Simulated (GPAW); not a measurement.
# Energy loss in TlCl at growing momentum

TlCl, cubic, space group Pm3̄m (No. 221), with a = 3.834 Å. GPAW computed the loss function with PBE in the random-phase approximation, with local fields, on 9 × 9 × 9 k-points and with Lorentzian lines of 0.30 eV full width. Each curve belongs to one momentum that the fast electron hands over, and is widened by a Gaussian of 0.8 eV, much as a spectrometer would do.

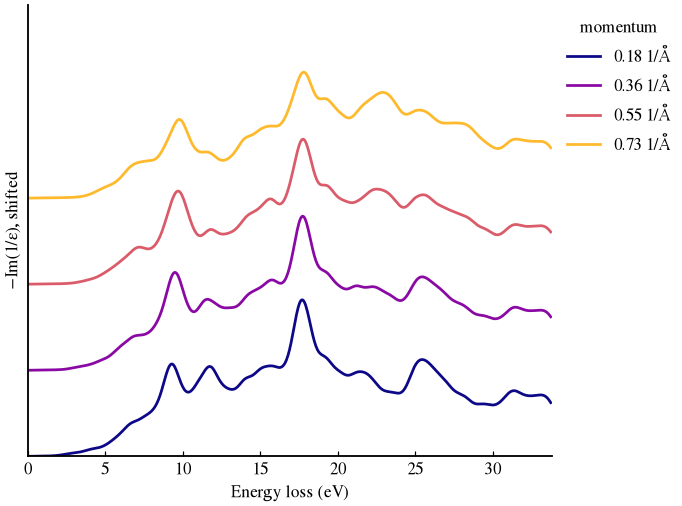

| momentum (1/Å) | highest point (eV) | its height |
| --- | --- | --- |
| 0.18 | 17.7 | 1.28 |
| 0.36 | 17.8 | 1.26 |
| 0.55 | 17.8 | 1.18 |
| 0.73 | 17.8 | 1.03 |

The highest point hardly moves, staying within 0.1 eV, while its height goes from 1.28 to 1.03. A lower peak shifts from 9.3 to 9.8 eV. The momentum points along a cube edge.

Small ripples in the curves can come from the mesh.

Measured cost of this study's runs, whether or not they are used above (GPAW, PBE, TlCl, 2 atoms, cutoff 500 eV), all on 1 thread of Arm Neoverse V2, shared host:

| run | k-mesh | local-field cutoff | wall time |
| --- | --- | --- | --- |
| SCF | 6×6×6 | – | 4.4 s |
| states at fixed density | 9×9×9 | – | 43 s |
| loss spectrum | 9×9×9 | 50 eV | 24 s |

Each time is that of one step. Some steps read the files of earlier runs, which need not all be listed here.
